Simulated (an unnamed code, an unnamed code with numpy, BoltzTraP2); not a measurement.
# SrAlSiH: band edges, effective masses and transport, part 3 of 3

Wanted: the gap, valleys, effective masses and constant-relaxation-time transport of SrAlSiH.

unnamed code; DFT LDA, scalar-relativistic, plane waves, PAW.

So far. Step 5 (Bands over the whole zone): On this path the gap is indirect, 0.41 eV, with the valence top at A and the conduction bottom between L and M. The least direct gap is 1.39 eV. Step 8 (Curvature at the band edges): The refined gap is 0.361 eV, 64 meV under the value on the ground-state mesh, which misses an extremum.

### 9. Transport from the interpolated bands

Boltzmann transport with one relaxation time: doping only moves the chemical potential, and τ drops out of the Seebeck and Hall coefficients.

This step: DFT LDA, scalar-relativistic, plane waves, PAW (unnamed code with numpy post-processing).

Numbers from this step:

```yaml
hole_density_of_states_mass_at_300_k: 0.4 m_e, all valleys
electron_density_of_states_mass_at_300_k: 1.09 m_e, all valleys; rough where light
gap_used: 0.3615 eV
```

Rigid bands, constant relaxation time; rows that the mesh does not resolve are left out; y agrees with x. Transport, by row, the first 40 of 48 rows:

| T (K) | doping (cm^-3, + holes) | mu - E_VBM (eV) | S x (uV/K) | S z (uV/K) | sigma/tau x (1/(Ω m s)) | sigma/tau z (1/(Ω m s)) | kappa_e/tau x (W/(m K s)) | kappa_e/tau z (W/(m K s)) | S² sigma/tau x (W/(m K² s)) | S² sigma/tau z (W/(m K² s)) | R_H, B along z (cm³/C) | Lorenz number (1e-8 V²/K²) | conductivity mass (m_e) | minority/majority carriers | mean S with tau ~ 1/DOS (uV/K) |
| --- | --- | --- | --- | --- | --- | --- | --- | --- | --- | --- | --- | --- | --- | --- | --- |
| 300 | -1.00e21 | 0.6144 | -37.4 | -44.9 | 9.70e19 | 2.19e19 | 6.76e14 | 1.63e14 | 1.36e11 | 4.42e10 | -0.00424 | 2.34 | 0.391 | 3.00e-13 | -23.5 |
| 300 | -3.00e20 | 0.481 | -88 | -72.8 | 3.40e19 | 8.05e18 | 2.16e14 | 5.43e13 | 2.64e11 | 4.27e10 | -0.0142 | 2.13 | 0.333 | 1.80e-10 | -54.9 |
| 300 | -1.00e20 | 0.4178 | -148.9 | -125.2 | 1.24e19 | 3.52e18 | 7.69e13 | 2.03e13 | 2.74e11 | 5.51e10 | -0.0423 | 2.05 | 0.299 | 6.10e-9 | -88.1 |
| 300 | -3.00e19 | 0.3708 | -232.6 | -209.9 | 3.87e18 | 1.21e18 | 2.34e13 | 6.29e12 | 2.09e11 | 5.32e10 | -0.14 | 1.98 | 0.284 | 1.20e-7 | -166 |
| 300 | -1.00e19 | 0.3372 | -320.4 | -298.5 | 1.31e18 | 4.19e17 | 7.77e12 | 2.10e12 | 1.34e11 | 3.74e10 | -0.42 | 1.94 | 0.279 | 1.40e-6 | -252.8 |
| 300 | -3.00e18 | 0.3042 | -421.6 | -400.1 | 3.94e17 | 1.28e17 | 2.33e12 | 6.34e11 | 7.00e10 | 2.04e10 | -1.4 | 1.93 | 0.277 | 1.60e-5 | -353.6 |
| 300 | -1.00e18 | 0.2752 | -515.5 | -493.8 | 1.31e17 | 4.28e16 | 7.83e11 | 2.17e11 | 3.49e10 | 1.04e10 | -4.2 | 1.95 | 0.277 | 1.50e-4 | -446.8 |
| 300 | -1.00e17 | 0.2158 | -699.4 | -661.1 | 1.34e16 | 4.43e15 | 1.65e11 | 8.49e10 | 6.58e9 | 1.94e9 | -40.5 | 4.42 | 0.274 | 0.015 | -575.6 |
| 300 | 1.00e17 | 0.1068 | 534.5 | 545.8 | 7.33e15 | 5.59e15 | 2.01e11 | 7.97e10 | 2.09e9 | 1.67e9 | 56.2 | 7.93 | 0.424 | 0.015 | 500.5 |
| 300 | 1.00e18 | 0.0464 | 382.8 | 368.6 | 7.01e16 | 5.40e16 | 4.37e11 | 2.97e11 | 1.03e10 | 7.34e9 | 6.23 | 2.01 | 0.435 | 1.50e-4 | 312.3 |
| 300 | 3.00e18 | 0.0155 | 291.9 | 277.5 | 2.09e17 | 1.60e17 | 1.27e12 | 8.77e11 | 1.78e10 | 1.23e10 | 2.08 | 1.98 | 0.439 | 1.50e-5 | 222.3 |
| 300 | 1.00e19 | -0.0241 | 198.7 | 184.3 | 6.84e17 | 5.07e17 | 4.28e12 | 2.91e12 | 2.70e10 | 1.72e10 | 0.621 | 2.04 | 0.451 | 9.50e-7 | 133.5 |
| 300 | 3.00e19 | -0.0736 | 127.7 | 113.9 | 1.98e18 | 1.37e18 | 1.30e13 | 8.55e12 | 3.24e10 | 1.78e10 | 0.206 | 2.16 | 0.475 | 4.60e-8 | 73.2 |
| 300 | 1.00e20 | -0.1612 | 72.1 | 61.5 | 6.25e18 | 3.74e18 | 4.31e13 | 2.57e13 | 3.25e10 | 1.41e10 | 0.0606 | 2.3 | 0.521 | 4.70e-10 | 32.2 |
| 300 | 3.00e20 | -0.2946 | 40.7 | 38.5 | 1.67e19 | 8.82e18 | 1.19e14 | 6.46e13 | 2.76e10 | 1.31e10 | 0.0187 | 2.39 | 0.601 | 9.00e-13 | 12 |
| 300 | 1.00e21 | -0.5195 | 28.8 | 33.7 | 4.27e19 | 2.51e19 | 3.26e14 | 1.91e14 | 3.55e10 | 2.85e10 | 0.00497 | 2.54 | 0.765 | 4.50e-17 | -3.7 |
| 600 | -1.00e21 | 0.6059 | -73.7 | -98.3 | 9.40e19 | 2.30e19 | 1.19e15 | 3.78e14 | 5.10e11 | 2.23e11 | -0.00424 | 2.18 | 0.4 | 1.70e-7 | -45 |
| 600 | -3.00e20 | 0.4603 | -147.4 | -144.1 | 3.21e19 | 7.66e18 | 3.60e14 | 1.07e14 | 6.98e11 | 1.59e11 | -0.0143 | 1.92 | 0.353 | 9.50e-6 | -104.7 |
| 600 | -1.00e20 | 0.3772 | -228.7 | -214.7 | 1.13e19 | 2.89e18 | 1.23e14 | 3.63e13 | 5.91e11 | 1.33e11 | -0.0428 | 1.84 | 0.332 | 1.40e-4 | -170.8 |
| 600 | -3.00e19 | 0.305 | -325.1 | -306.2 | 3.48e18 | 9.27e17 | 3.96e13 | 1.24e13 | 3.68e11 | 8.69e10 | -0.142 | 1.94 | 0.322 | 0.0019 | -256.8 |
| 600 | -1.00e19 | 0.246 | -407.2 | -374.9 | 1.20e18 | 3.27e17 | 2.05e13 | 8.54e12 | 1.99e11 | 4.60e10 | -0.409 | 3.03 | 0.316 | 0.018 | -302.9 |
| 600 | -3.00e18 | 0.1902 | -427.5 | -315.6 | 4.46e17 | 1.34e17 | 2.58e13 | 1.34e13 | 8.15e10 | 1.34e10 | -0.966 | 10.6 | - | 0.15 | -149.9 |
| 600 | -1.00e18 | 0.1594 | -334.6 | -131.5 | 2.90e17 | 1.03e17 | 3.55e13 | 1.66e13 | 3.24e10 | 1.79e9 | -1.07 | 21.4 | - | 0.49 | 57.2 |
| 600 | -1.00e17 | 0.1425 | -228.3 | 2.9 | 2.50e17 | 1.02e17 | 4.02e13 | 1.67e13 | 1.30e10 | 841000 | -0.778 | 26.9 | - | 0.93 | 155.8 |
| 600 | 1.00e17 | 0.1387 | -199 | 32.9 | 2.44e17 | 1.03e17 | 4.09e13 | 1.65e13 | 9.68e9 | 1.12e8 | -0.671 | 27.7 | - | 0.93 | 173.8 |
| 600 | 1.00e18 | 0.1216 | -58.8 | 149.7 | 2.36e17 | 1.14e17 | 4.20e13 | 1.50e13 | 8.16e8 | 2.56e9 | -0.0893 | 28.1 | - | 0.49 | 231.8 |
| 600 | 3.00e18 | 0.0899 | 163.5 | 267.1 | 2.87e17 | 1.68e17 | 3.52e13 | 1.11e13 | 7.67e9 | 1.20e10 | 0.734 | 18.3 | - | 0.15 | 263.7 |
| 600 | 1.00e19 | 0.0302 | 266 | 265.8 | 6.71e17 | 4.36e17 | 2.08e13 | 8.25e12 | 4.75e10 | 3.08e10 | 0.549 | 4.67 | 0.483 | 0.016 | 214.1 |
| 600 | 3.00e19 | -0.0392 | 209.2 | 194.1 | 1.90e18 | 1.21e18 | 2.72e13 | 1.54e13 | 8.31e10 | 4.55e10 | 0.201 | 2.33 | 0.508 | 0.0014 | 139.2 |
| 600 | 1.00e20 | -0.1413 | 133 | 121 | 6.00e18 | 3.51e18 | 7.85e13 | 4.70e13 | 1.06e11 | 5.14e10 | 0.0597 | 2.19 | 0.545 | 5.80e-5 | 70.1 |
| 600 | 3.00e20 | -0.2808 | 81.1 | 80.9 | 1.61e19 | 8.71e18 | 2.25e14 | 1.33e14 | 1.06e11 | 5.69e10 | 0.0187 | 2.37 | 0.619 | 1.30e-6 | 27.8 |
| 600 | 1.00e21 | -0.5038 | 60.6 | 74.3 | 4.28e19 | 2.54e19 | 6.85e14 | 4.46e14 | 1.57e11 | 1.40e11 | 0.00566 | 2.73 | 0.762 | 5.30e-9 | -1.2 |
| 900 | -1.00e21 | 0.5887 | -106.2 | -147.8 | 8.96e19 | 2.49e19 | 1.59e15 | 6.03e14 | 1.01e12 | 5.44e11 | -0.00426 | 2.06 | 0.414 | 2.20e-5 | -67.5 |
| 900 | -3.00e20 | 0.4259 | -189.5 | -207.9 | 3.01e19 | 7.62e18 | 4.85e14 | 1.83e14 | 1.08e12 | 3.29e11 | -0.0144 | 1.89 | 0.374 | 6.10e-4 | -141.2 |
| 900 | -1.00e20 | 0.3199 | -273.2 | -277.7 | 1.05e19 | 2.72e18 | 1.90e14 | 7.77e13 | 7.87e11 | 2.09e11 | -0.0424 | 2.14 | 0.358 | 0.0071 | -206.2 |
| 900 | -3.00e19 | 0.2244 | -336.8 | -299.2 | 3.58e18 | 9.78e17 | 1.46e14 | 7.39e13 | 4.06e11 | 8.76e10 | -0.118 | 5.01 | - | 0.075 | -183.8 |
| 900 | -1.00e19 | 0.1637 | -297.8 | -174.3 | 1.93e18 | 6.13e17 | 2.02e14 | 9.80e13 | 1.71e11 | 1.86e10 | -0.169 | 12.5 | - | 0.34 | -25.2 |
| 900 | -3.00e18 | 0.1344 | -222.8 | -59.1 | 1.56e18 | 5.67e17 | 2.36e14 | 1.03e14 | 7.77e10 | 1.98e9 | -0.143 | 17.3 | - | 0.71 | 65.6 |
| 900 | -1.00e18 | 0.1254 | -191.7 | -21.7 | 1.50e18 | 5.68e17 | 2.44e14 | 1.03e14 | 5.50e10 | 2.66e8 | -0.123 | 18.4 | - | 0.89 | 89.1 |
| 900 | -1.00e17 | 0.1214 | -176.4 | -4.9 | 1.47e18 | 5.70e17 | 2.47e14 | 1.02e14 | 4.58e10 | 13600000 | -0.113 | 18.8 | - | 0.99 | 98.8 |

Mean of the diagonal. Table of Seebeck coefficient by p-type doping:

| p-type doping (cm^-3) | 300 K (μV/K) | 600 K (μV/K) | 900 K (μV/K) |
| --- | --- | --- | --- |
| 1.0e17 | 538 | -122 | -116 |
| 1.0e18 | 378 | 10.7 | -99.6 |
| 3.0e18 | 287 | 198 | -63.2 |
| 1.0e19 | 194 | 266 | 52.5 |
| 3.0e19 | 123 | 204 | 188 |
| 1.0e20 | 68.6 | 129 | 177 |
| 3.0e20 | 40 | 81 | 126 |
| 1.0e21 | 30.4 | 65.2 | 103 |

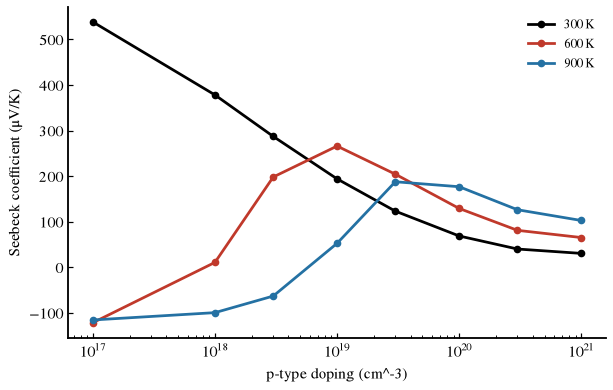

Seebeck coefficient against p-type doping.

The density of states has structure finer than the step of the table below, so its rows give means over 0.2 eV, whole bins alone (the curve runs from -1.5 to 1.86 eV). Peaks (eV: height): -1.40: 2.78, -0.86: 3.65.

The density of states by energy, zero at the valence-band maximum; means over each step:

| energy (eV) | density of states (states/eV/cell) |
| --- | --- |
| -1.4 | 2.53 |
| -1.2 | 2.71 |
| -1.0 | 2.97 |
| -0.8 | 2.00 |
| -0.6 | 0.490 |
| -0.4 | 0.210 |
| -0.2 | 0.0932 |
| 0.0 | 0.0144 |
| 0.2 | 0 |
| 0.4 | 0.129 |
| 0.6 | 0.425 |
| 0.8 | 0.756 |
| 1.0 | 0.988 |
| 1.2 | 1.17 |
| 1.4 | 1.28 |
| 1.6 | 1.62 |

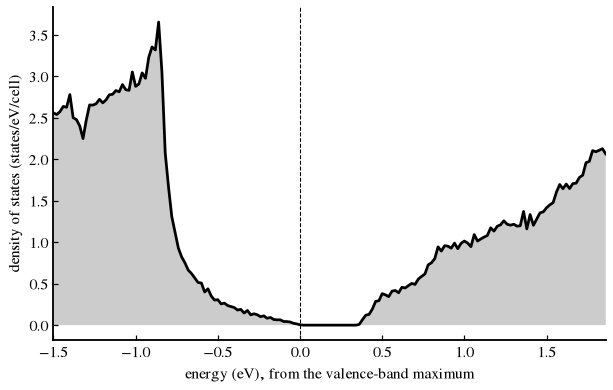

Density of states, plotted against energy.

The hot, lightly doped rows show conduction by both carriers. Its onset is set by the gap, which a semilocal level does not get right.

Settings: bands on 18×18×12 points, 2237 star functions (5 a point), sums on 90×90×70; no shift of the gap.

The thermal density-of-states mass of electrons, 1.1 mₑ, agrees with 1.0 mₑ from the curvature and the valley count.

### 10. The same bands in BoltzTraP2

A public code on the same bands checks the own sums.

This step: DFT LDA, scalar-relativistic, plane waves, PAW; rigid bands, constant relaxation time (BoltzTraP2 26.3.1).

Launch:

```
btp2 -vv -n 2 interpolate -m 5 -e -0.1 -E 0.1 boltztrap.boltztrap
btp2 -vv -n 2 integrate interpolation.bt2 250:800:250
```

Numbers of over 12 decimals in the logs are rounded to 6 here.

Log:

```text
[... loader messages cut ...]
INFO    │ successfully loaded a VASP calculation
INFO    │ Fermi energy: 0.280632
INFO    │ Number of independent second-order linear response tensors: 2
INFO    │ Nvalence (before BANDANA) = 18.0
INFO    │ BANDANA output
INFO    │ 6 0.116148 0.254620 True
INFO    │ 7 0.146269 0.254620 True
INFO    │ 8 0.209861 0.273787 True
INFO    │ 9 0.287490 0.375832 True
INFO    │ 10 0.326148 0.430824 True
INFO    │ 11 0.342611 0.452546 True
INFO    │ 12 0.363447 0.465551 True
INFO    │ 13 0.363447 0.494178 True
INFO    │ Nvalence (after BANDANA chops off low and high lying bands) = 6.0
INFO    │ there are 394 irreducible k points in the input
INFO    │ 1970 irreducible k points have been requested
INFO    │ 12 unique rotations
INFO    │ 23640 total k points in the sphere
INFO    │ 2118 irreducible k points have been generated
INFO    │ the interpolation took 0.325 s
INFO    │ about to save the results to <dir>
INFO    │ saving the results took 0.0739 s
INFO    │ successfully loaded a BT2 calculation
INFO    │ Fermi energy: 0.280632
INFO    │ sucessfully loaded interpolation.bt2
INFO    │ rebuilding the bands took 0.464 s
INFO    │ computing the DOS took 0.152 s
INFO    │ smoothing the DOS took 0.0005 s
INFO    │ Temperatures: [250. 500. 750.]
INFO    │ Fermi level from DFT: 0.280632
INFO    │ Refined Fermi level: 0.280476
INFO    │ Intrinsic chemical potential for each T: [0.2804762  0.2804762  0.27858646]
INFO    │ Chemical potentials: [0.13791395 0.13830941 0.13870486 0.13910032 0.13949578 0.13989124
INFO    │  ...
INFO    │ computing the FD moments took 0.201 s
INFO    │ trace output file: interpolation.trace
INFO    │ conductivity/seebeck output file: interpolation.condtens
INFO    │ Hall coefficient output file: interpolation.halltens
INFO    │ JSON output file: interpolation.btj
```

It took 4.2 s on 2 threads of Intel Xeon 6975P-C (Granite Rapids), shared host; peak memory 0.56 GiB; 4.9 s of CPU time.

Resolved: 1.6 or more steps of the interpolation mesh to the thermal or Fermi wavevector, and some 400 points in the thermal shell; interpolated between the rows of .condtens and .halltens to the stated doping; y agrees with x. Transport, by row:

| T (K) | doping (cm^-3, + holes) | mu - E_VBM (eV) | S x (uV/K) | S z (uV/K) | sigma/tau x (1/(Ω m s)) | sigma/tau z (1/(Ω m s)) | kappa_e/tau x (W/(m K s)) | kappa_e/tau z (W/(m K s)) | R_H xyz, B along z (cm³/C) | resolved by the mesh |
| --- | --- | --- | --- | --- | --- | --- | --- | --- | --- | --- |
| 250 | -1.00e21 | 0.6153 | -32.7 | -42.8 | 8.98e19 | 2.09e19 | 6.10e14 | 1.40e14 | -0.00476 | no |
| 250 | -3.00e20 | 0.4835 | -92.4 | -60.6 | 3.18e19 | 8.08e18 | 1.94e14 | 4.67e13 | -0.0156 | no |
| 250 | -1.00e20 | 0.4223 | -109.7 | -109.9 | 1.30e19 | 3.61e18 | 7.10e13 | 1.72e13 | -0.0403 | no |
| 250 | -3.00e19 | 0.3794 | -207.6 | -188.9 | 4.32e18 | 1.25e18 | 1.69e13 | 5.84e12 | -0.124 | no |
| 250 | -1.00e19 | 0.3496 | -309.2 | -269.2 | 1.36e18 | 4.44e17 | 4.95e12 | 2.08e12 | -0.407 | no |
| 250 | -1.00e18 | 0.297 | -512 | -460.2 | 1.30e17 | 4.62e16 | 4.65e11 | 2.12e11 | -4.39 | no |
| 250 | 1.00e18 | 0.0305 | 364.4 | 336.3 | 7.32e16 | 6.23e16 | 3.29e11 | 2.53e11 | 6.03 | no |
| 250 | 1.00e19 | -0.0304 | 176.7 | 150.8 | 7.15e17 | 5.42e17 | 3.49e12 | 2.68e12 | 0.601 | no |
| 250 | 3.00e19 | -0.0767 | 107.2 | 102.3 | 1.99e18 | 1.34e18 | 1.17e13 | 7.34e12 | 0.206 | no |
| 250 | 1.00e20 | -0.1626 | 52.6 | 61.7 | 5.95e18 | 3.84e18 | 3.97e13 | 2.01e13 | 0.0629 | no |
| 250 | 3.00e20 | -0.2961 | 43.8 | 22.6 | 1.71e19 | 8.86e18 | 9.73e13 | 5.59e13 | 0.0187 | no |
| 250 | 1.00e21 | -0.5216 | 28.4 | 24.9 | 4.29e19 | 2.64e19 | 2.62e14 | 1.45e14 | 0.00487 | yes |
| 500 | -1.00e21 | 0.6096 | -62.7 | -81.5 | 9.40e19 | 2.25e19 | 1.06e15 | 2.99e14 | -0.00431 | no |
| 500 | -3.00e20 | 0.4689 | -132.8 | -122 | 3.26e19 | 7.73e18 | 3.12e14 | 8.63e13 | -0.0143 | no |
| 500 | -1.00e20 | 0.393 | -205 | -189.7 | 1.17e19 | 3.00e18 | 1.13e14 | 2.95e13 | -0.0425 | no |
| 500 | -3.00e19 | 0.33 | -299.7 | -281.3 | 3.64e18 | 9.77e17 | 3.38e13 | 9.24e12 | -0.139 | no |
| 500 | -1.00e19 | 0.2794 | -391 | -368.4 | 1.23e18 | 3.36e17 | 1.21e13 | 3.77e12 | -0.416 | no |
| 500 | -1.00e18 | 0.1864 | -475.6 | -339 | 1.61e17 | 5.03e16 | 9.93e12 | 5.35e12 | -2.71 | no |
| 500 | 1.00e18 | 0.1081 | 173.9 | 303.2 | 1.06e17 | 6.35e16 | 1.38e13 | 4.41e12 | 1.83 | no |
| 500 | 1.00e19 | 0.0096 | 264.6 | 248.1 | 6.68e17 | 4.50e17 | 8.50e12 | 4.81e12 | 0.601 | yes |
| 500 | 3.00e19 | -0.0528 | 186.1 | 171.3 | 1.94e18 | 1.24e18 | 2.07e13 | 1.27e13 | 0.203 | no |
| 500 | 1.00e20 | -0.1493 | 114.1 | 102.7 | 6.05e18 | 3.58e18 | 6.78e13 | 3.93e13 | 0.0605 | no |
| 500 | 3.00e20 | -0.2863 | 67.7 | 66 | 1.64e19 | 8.78e18 | 1.88e14 | 1.08e14 | 0.0185 | yes |
| 500 | 1.00e21 | -0.5106 | 50.8 | 60.2 | 4.26e19 | 2.52e19 | 5.63e14 | 3.46e14 | 0.00547 | yes |
| 750 | -1.00e21 | 0.5983 | -90.8 | -125.2 | 9.18e19 | 2.40e19 | 1.41e15 | 4.94e14 | -0.00426 | no |
| 750 | -3.00e20 | 0.4447 | -170.5 | -178.4 | 3.11e19 | 7.56e18 | 4.21e14 | 1.42e14 | -0.0143 | no |
| 750 | -1.00e20 | 0.3503 | -254.1 | -251.7 | 1.09e19 | 2.73e18 | 1.49e14 | 5.04e13 | -0.0427 | yes |
| 750 | -3.00e19 | 0.2648 | -343.8 | -326.5 | 3.42e18 | 8.86e17 | 6.57e13 | 2.74e13 | -0.136 | yes |
| 750 | -1.00e19 | 0.199 | -374.6 | -294.7 | 1.37e18 | 3.86e17 | 7.26e13 | 3.65e13 | -0.307 | no |
| 750 | -1.00e18 | 0.1406 | -238.5 | -46.7 | 7.45e17 | 2.75e17 | 1.10e14 | 4.67e13 | -0.3 | no |
| 750 | 1.00e18 | 0.1222 | -144.9 | 52.4 | 6.83e17 | 2.84e17 | 1.18e14 | 4.51e13 | -0.17 | no |
| 750 | 1.00e19 | 0.0595 | 155.1 | 230.6 | 8.58e17 | 4.83e17 | 9.53e13 | 3.02e13 | 0.263 | yes |
| 750 | 3.00e19 | -0.0148 | 218.3 | 218.5 | 1.91e18 | 1.15e18 | 6.24e13 | 2.67e13 | 0.182 | yes |
| 750 | 1.00e20 | -0.1255 | 158.3 | 150.1 | 5.84e18 | 3.38e18 | 1.02e14 | 6.08e13 | 0.0591 | yes |
| 750 | 3.00e20 | -0.2694 | 102 | 105 | 1.58e19 | 8.64e18 | 2.80e14 | 1.75e14 | 0.0187 | yes |
| 750 | 1.00e21 | -0.4912 | 77.4 | 98.1 | 4.23e19 | 2.55e19 | 8.61e14 | 6.04e14 | 0.00605 | yes |

### 11. What came out

- gap: 0.361 eV, indirect
- valence-band maximum: A
- conduction-band minimum: k = (0, 0.45, 0.19)
- electron masses (mₑ): 0.122, 0.376, 0.606
- electron valleys: 6
- hole masses (mₑ): 0.388, 0.388, 0.413
- Seebeck coefficient at 300 K, n-type 1e19 cm⁻³ (x, y, z): -320, -320, -298 µV/K
- Seebeck coefficient at 300 K, p-type 1e19 cm⁻³ (x, y, z): 199, 199, 184 µV/K

**Reading.** SrAlSiH has an indirect gap of 0.36 eV at this level, from A to k = (0, 0.45, 0.19), with conductivity masses of 0.24 mₑ (from the curvature) for electrons and 0.40 mₑ for holes. The conduction valley is strongly anisotropic: its heaviest mass is 5.0 times its lightest. At 1e20 cm⁻³ and 300 K the power factor over τ is larger for electrons, by a factor of 7.6; equal relaxation times are assumed, which favours heavy bands. At low doping and high temperature, carriers excited across this gap cut the Seebeck coefficient and raise the Lorenz number. Semilocal functionals usually give gaps that are too small, and light masses that are too light along with them. Spin–orbit coupling is left out, which can shift and split bands of the heavier elements.

[Launcher and loader lines and one remark on files are left out of these logs.]

[Logs are printed without paths, hosts, clocks, repeated set-up lines and the standing remarks that a program may print on its own settings, such as how far it seeks lower states.]

[Hosts, paths, dates, database ids (printed as entryN), source tags and the programs' standing remarks are cut or masked in the printed files.]
